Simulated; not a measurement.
# Phonon branches of CdF₂

CdF₂ in the cubic space group Fm3̄m, with a = 5.297 Å. The plot shows phonons computed with LDA by density-functional perturbation theory on 3 × 3 × 3 wavevectors (a plane-wave cutoff of 420 eV and 9 × 9 × 9 k-points), at the computed lattice constants.

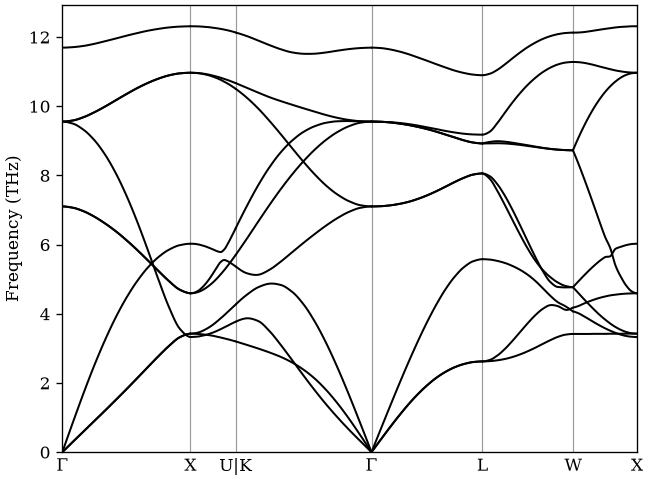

The slopes of the acoustic branches next to Γ give speeds of sound towards X of 1.9 km/s for the two transverse waves and 5.5 km/s for the longitudinal one. Along Γ–L, for example, the two lowest branches coincide: they are the transverse acoustic pair, which reaches 2.62 THz at L. The zero-point energy comes to 43 meV per atom. The LO–TO splitting is included. It puts the highest mode at Γ, approached from X, at 11.69 THz; without it all modes there would lie at 9.56 THz or below.

| point | frequencies (THz) |
| --- | --- |
| Γ | 0.00 (3×), 7.11 (2×), 9.56 (3×), 11.69 |
| X | 3.33, 3.43 (2×), 4.59 (2×), 6.03, 10.97 (2×), 12.31 |
| U, K | 3.20, 3.77, 4.27, 5.37, 5.70, 6.47, 10.50, 10.67, 12.13 |
| L | 2.62 (2×), 5.58, 8.06 (2×), 8.92 (2×), 9.18, 10.90 |
| W | 3.42, 4.07, 4.18, 4.77 (2×), 8.73 (2×), 11.28, 12.13 |

Cost of the run (DFPT phonons, LDA, CdF2, 3 atoms, k-mesh 9×9×9, cutoff 420 eV, q-mesh 3×3×3): 50 s of wall time on 2 threads of AMD EPYC 9R45 (Zen 5), shared host.
